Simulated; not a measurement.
**SiAs+ (singlet): correlated methods under varied settings at distance Si1–As2 = 1.858 Å**

What do other methods and options give for SiAs+ (singlet) at this geometry, and how long do they take?

Program: an electronic-structure code, Gaussian basis. Level of theory: the settings change from run to run. These are calculated values, not measurements.

26 further runs of the same task are left out: 3 for a known fault of the program, 19 that didn't finish, 4 set aside as unsound or not needed.

### 1 The system

The geometry derives from a PBE0/def2-TZVP stationary point (not a proven minimum). One bond is set to the value named and the two fragments are kept rigid. No spin-orbit coupling is included. The filled d shell of As may be among the frozen orbitals whatever the setting's name suggests; the logs give the count.

2 atoms, charge 1, spin multiplicity 1.

Atoms are counted from 1 here; the program's logs count them from 0.

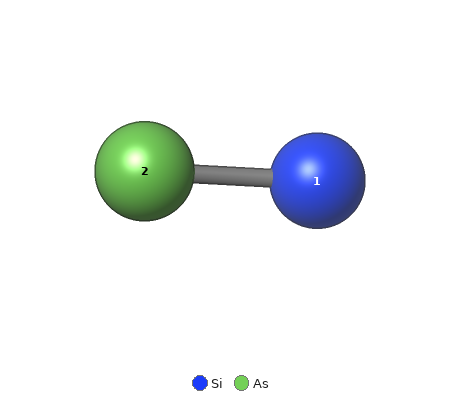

The geometry (silicon blue, arsenic green); atoms are numbered from 1 in the order of the file.

### 2 CCSDT(Q) on UHF/STO-3G

in.yaml

```yaml
crystal:
  periodic: [false, false, false]
  atoms:
    - {symbol: Si, position_ang: [0.000000, 0.000000, 0.000000]}
    - {symbol: As, position_ang: [0.000000, 0.000000, 1.858000]}
basis:
  gaussian: {orbitals: STO-3G}
total_charge: 1
magnetization: {spin_polarized: true, initial_magnetization: 0}
correlation: {method: ccsdt_q, electrons: outside_noble_gas}
accuracy: high
```

Launch:

```sh
dft run in.yaml --threads 1 --pin off --events-out ev --progress --plain --max-ram 2393MiB
```

The log of the run, cut to the lines that bear on the results:

```text
Functional definition: HF
  name "HF"
  cite "Fock, Z. Phys. 61, 126 (1930) doi:10.1007/BF01340294"
  parent pbe
[...]
380 factors; integrals over basis functions are off by at most 6.5e-9 eV
[...]
mean field -67880.45916527 eV, -2494.5608632961 hartree, gradient 1.9e-8 eV, S^2 1.142048; 26 other end points of the search recorded, 0 dependent functions left out
determinant -67880.45916527 eV, -2494.5608632961 hartree, with singles and doubles -67882.90470124 eV, -2494.6507350852 hartree
determinant -67880.36463848 eV, -2494.5573895003 hartree, with singles and doubles -67882.55361410 eV, -2494.6378328708 hartree
determinant -67880.18329665 eV, -2494.5507253110 hartree, with singles and doubles -67882.83774973 eV, -2494.6482746626 hartree
determinant -67880.06019574 eV, -2494.5462014361 hartree, with singles and doubles -67882.81313301 eV, -2494.6473700149 hartree
determinant -67879.46626620 eV, -2494.5243749280 hartree, with singles and doubles -67881.19347128 eV, -2494.5878485440 hartree
determinant -67880.45916527 eV, -2494.5608632961 hartree, with singles and doubles -67883.07368253 eV, -2494.6569450329 hartree
determinant -67880.36463848 eV, -2494.5573895003 hartree, with singles and doubles -67882.58474817 eV, -2494.6389770267 hartree
determinant -67880.18329665 eV, -2494.5507253110 hartree, with singles and doubles -67882.90847116 eV, -2494.6508736271 hartree
determinant -67880.06019574 eV, -2494.5462014361 hartree, with singles and doubles -67882.92268311 eV, -2494.6513959067 hartree
19 core orbitals not correlated: weight in the atoms' cores, before any rotation towards them, 0.988 or more for the frozen orbitals, at most 0.005 for the correlated occupied ones
reference -67880.18329665 eV, -2494.5507253110 hartree; 4, 4 occupied and 4, 4 virtual orbitals, 380 factors
second order -1.23144926 eV of doubles, -0.00000000 eV of singles
cycle   1  -1.46876337 eV  change   -2.4e-1 eV  update   1.0e-1
[...]
cycle  39  -2.92025010 eV  change   3.4e-10 eV  update  1.3e-10
perturbative correction -0.04922956 eV, -0.0018091529 hartree
Total energy: -67883.15277631 eV, -2494.6598516758 hartree
```

Run time: 5.5 s. Hardware: 1 thread of Arm Neoverse V2, shared host.

From the report: ⟨S²⟩ of the determinant 1.493 (pure singlet: 0.00); correlation -2.9695 eV; T1 0.156; largest double amplitude 0.28. The determinant is far from a pure spin state, so its energy mixes those of several spin states (harmless only where they are near-degenerate, as at dissociation).

### 3 MP2 on UHF/cc-pVDZ

in.yaml

```yaml
crystal:
  periodic: [false, false, false]
  atoms:
    - {symbol: Si, position_ang: [0.000000, 0.000000, 0.000000]}
    - {symbol: As, position_ang: [0.000000, 0.000000, 1.858000]}
basis:
  gaussian: {orbitals: cc-pVDZ}
total_charge: 1
magnetization: {spin_polarized: true, initial_magnetization: 0}
correlation: {method: mp2, electrons: outside_noble_gas}
scf: {lower_state_search: off}
output: {forces: true}
```

Same command.

The log of the run, cut to the lines that bear on the results:

```text
Functional definition: HF
  name "HF"
  cite "Fock, Z. Phys. 61, 126 (1930) doi:10.1007/BF01340294"
  parent pbe
[...]
514 factors; integrals over basis functions are off by at most 1.1e-3 eV
[...]
mean field -68645.85658789 eV, -2522.6886997723 hartree, gradient 1.7e-6 eV, S^2 1.054886; 3 other end points of the search recorded, 0 dependent functions left out
19 core orbitals not correlated: weight in the atoms' cores, before any rotation towards them, 0.999 or more for the frozen orbitals, at most 0.001 for the correlated occupied ones
reference -68645.85658789 eV, -2522.6886997723 hartree; 4, 4 occupied and 22, 22 virtual orbitals, 514 factors
second order -3.44642773 eV of doubles, -0.00000000 eV of singles
[...]
Total energy: -68649.30301563 eV, -2522.8153536555 hartree
Atom 0 at     0.000000     0.000000     0.000000 Å, force    -0.000000    -0.000000   -12.483352 eV/Å
Atom 1 at     0.000000     0.000000     1.858000 Å, force     0.000000     0.000000    12.483352 eV/Å
Dipole moment:    -0.000000    -0.000000    -0.561823 e Å
Checks for a lower state left out: starts, cluster_reference, orbital_swaps, neighbouring_geometries, increment
```

It took 2.1 s on 1 thread of Arm Neoverse V2, shared host.

From the report: ⟨S²⟩ of the determinant 1.055 (pure singlet: 0.00). The determinant is far from a pure spin state, so its energy mixes those of several spin states (harmless only where they are near-degenerate, as at dissociation).

### 4 MRCISD+Q(6,7)/cc-pVDZ

in.yaml

```yaml
crystal:
  periodic: [false, false, false]
  atoms:
    - {symbol: Si, position_ang: [0.000000, 0.000000, 0.000000]}
    - {symbol: As, position_ang: [0.000000, 0.000000, 1.858000]}
basis:
  gaussian: {orbitals: cc-pVDZ}
total_charge: 1
correlation: {method: fic_mrcisd_q, electrons: outside_noble_gas, active_space: {window: {electrons: 6, orbitals: 7}}}
```

The command is unchanged.

The log of the run, cut to the lines that bear on the results:

```text
Functional definition: HF
  name "HF"
  cite "Fock, Z. Phys. 61, 126 (1930) doi:10.1007/BF01340294"
  parent pbe
[...]
514 factors; integrals over basis functions are off by at most 1.1e-3 eV
[...]
mean field -68644.50507238 eV, -2522.6390324934 hartree, gradient 1.5e-6 eV, S^2 0.000000; 10 other end points of the search recorded, 0 dependent functions left out; unrestricted orbitals would lower it
reference -68644.46135712 eV, -2522.6374259870 hartree; 23, 23 occupied and 22, 22 virtual orbitals, 514 factors
state -68647.54397910 eV, -2522.7507102552 hartree
contracted CI cycle   1: correlation 0.00000000 eV, 0.0000000000 hartree, residual 1.10e1 eV
contracted CI cycle   2: correlation -2.55337775 eV, -0.0938349015 hartree, residual 2.25e0 eV
contracted CI cycle   3: correlation -2.65702032 eV, -0.0976436958 hartree, residual 6.35e-1 eV
contracted CI cycle   4: correlation -2.66509698 eV, -0.0979405076 hartree, residual 1.91e-1 eV
contracted CI cycle   5: correlation -2.66586047 eV, -0.0979685654 hartree, residual 5.73e-2 eV
contracted CI cycle   6: correlation -2.66593298 eV, -0.0979712300 hartree, residual 1.69e-2 eV
contracted CI cycle   7: correlation -2.66593904 eV, -0.0979714526 hartree, residual 4.87e-3 eV
contracted CI cycle   8: correlation -2.66593956 eV, -0.0979714719 hartree, residual 1.43e-3 eV
contracted CI cycle   9: correlation -2.66593961 eV, -0.0979714735 hartree, residual 4.13e-4 eV
state -68647.54397910 eV, -2522.7507102552 hartree; corrected -68650.38266230 eV, -2522.8550299388 hartree
Total energy: -68650.38266230 eV, -2522.8550299388 hartree
```

It took 8 s on 1 thread of Arm Neoverse V2, shared host.

From the report: 617 determinants; active occupations 1.90, 1.90, 1.85, 0.15, 0.09, 0.09, 0.01.

### 5 BCCD on RHF/cc-pVDZ

in.yaml, as its differences from that of step 4:

```diff
@@ -8,2 +8,4 @@
 total_charge: 1
-correlation: {method: fic_mrcisd_q, electrons: outside_noble_gas, active_space: {window: {electrons: 6, orbitals: 7}}}
+magnetization: {spin_polarized: false}
+correlation: {method: bccd, electrons: outside_noble_gas}
+accuracy: high
```

Same command.

The log of the run, cut to the lines that bear on the results:

```text
Functional definition: HF
  name "HF"
  cite "Fock, Z. Phys. 61, 126 (1930) doi:10.1007/BF01340294"
  parent pbe
[...]
846 factors; integrals over basis functions are off by at most 4.5e-9 eV
[...]
mean field -68644.50515964 eV, -2522.6390357000 hartree, gradient 1.4e-8 eV, S^2 0.000000; 11 other end points of the search recorded, 0 dependent functions left out; unrestricted orbitals would lower it
determinant -68644.50515964 eV, -2522.6390357000 hartree, with singles and doubles -68649.84615760 eV, -2522.8353137548 hartree
determinant -68644.46145002 eV, -2522.6374294013 hartree, with singles and doubles -68649.93941647 eV, -2522.8387409552 hartree
determinant -68644.03410828 eV, -2522.6217248818 hartree, with singles and doubles -68648.55520097 eV, -2522.7878719736 hartree
determinant -68644.50515964 eV, -2522.6390357000 hartree, with singles and doubles -68649.95602133 eV, -2522.8393511724 hartree
determinant -68644.46145002 eV, -2522.6374294013 hartree, with singles and doubles -68649.93786925 eV, -2522.8386840959 hartree
[...]
unrestricted determinant -68645.85667734 eV, -2522.6887030594 hartree, S^2 1.0549
19 core orbitals not correlated: weight in the atoms' cores, before any rotation towards them, 1.000 or more for the frozen orbitals, at most 0.000 for the correlated occupied ones
reference -68644.46145002 eV, -2522.6374294013 hartree; 4, 4 occupied and 22, 22 virtual orbitals, 846 factors
second order -5.02318989 eV of doubles, -0.00000000 eV of singles
cycle   1  -5.41747553 eV  change    5.9e-2 eV  update   2.2e-2
[...]
cycle  24  -5.42692072 eV  change  -3.2e-10 eV  update  7.0e-10
WARN: the results are in doubt because among natural orbitals full CI differs from the method by -0.155 eV
Total energy: -68649.88837075 eV, -2522.8368650593 hartree
In doubt: among natural orbitals full CI differs from the method by -0.155 eV
```

Run time: 7.5 s. Hardware: 1 thread of Arm Neoverse V2, shared host.

From the report: correlation -5.4269 eV; largest double amplitude 0.17. The program marks this result as in doubt; its last lines say why.

### 6 BCCD/aug-cc-pVDZ

in.yaml, as its differences from that of step 5:

```diff
@@ -6,6 +6,7 @@
 basis:
-  gaussian: {orbitals: cc-pVDZ}
+  gaussian: {orbitals: aug-cc-pVDZ, fitting: {mean_field: def2-universal-jkfit}}
 total_charge: 1
 magnetization: {spin_polarized: false}
+hamiltonian: {xc: {name: r2SCAN}}
 correlation: {method: bccd, electrons: outside_noble_gas}
-accuracy: high
+output: {forces: true}
```

Launched as before.

The log of the run, cut to the lines that bear on the results:

```text
Functional definition: r2SCAN
  name "r2SCAN"
  cite "Furness, Kaplan, Ning, Perdew & Sun, J. Phys. Chem. Lett. 11, 8208 (2020) doi:10.1021/acs.jpclett.0c02405"
  cite "Furness, Kaplan, Ning, Perdew & Sun, J. Phys. Chem. Lett. 11, 9248 (2020) doi:10.1021/acs.jpclett.0c03077"
  parent r2scan
[...]
394 factors; integrals over basis functions are off by at most 1.6e-1 eV
[...]
mean field -68704.01863586 eV, -2524.8261156114 hartree, gradient 1.1e-6 eV, S^2 0.000000; 7 other end points of the search recorded, 0 dependent functions left out; unrestricted orbitals would lower it
unrestricted determinant -68645.92256266 eV, -2522.6911243004 hartree, S^2 1.0570
19 core orbitals not correlated: weight in the atoms' cores, before any rotation towards them, 0.999 or more for the frozen orbitals, at most 0.000 for the correlated occupied ones
reference -68644.03636039 eV, -2522.6218076455 hartree; 4, 4 occupied and 40, 40 virtual orbitals, 394 factors
second order -5.54668237 eV of doubles, -0.19481829 eV of singles
cycle   1  -5.34340255 eV  change    3.9e-1 eV  update   1.3e-1
[...]
cycle  16  -5.78186090 eV  change    3.9e-8 eV  update   2.1e-7
WARN: the results are in doubt because among natural orbitals full CI differs from the method by -0.133 eV
[...]
Total energy: -68649.81822130 eV, -2522.8342871146 hartree
Atom 0 at     0.000000     0.000000     0.000000 Å, force     0.000000     0.000000    -8.950264 eV/Å
Atom 1 at     0.000000     0.000000     1.858000 Å, force     0.000000     0.000000     8.950263 eV/Å
Dipole moment:    -0.000000     0.000000    -0.621994 e Å
In doubt: among natural orbitals full CI differs from the method by -0.133 eV
```

It took 12 s on 1 thread of Arm Neoverse V2, shared host.

From the report: correlation -5.7819 eV; largest double amplitude 0.17. The program marks this result as in doubt; its last lines say why.

(Part 1 of 2 ends here.)
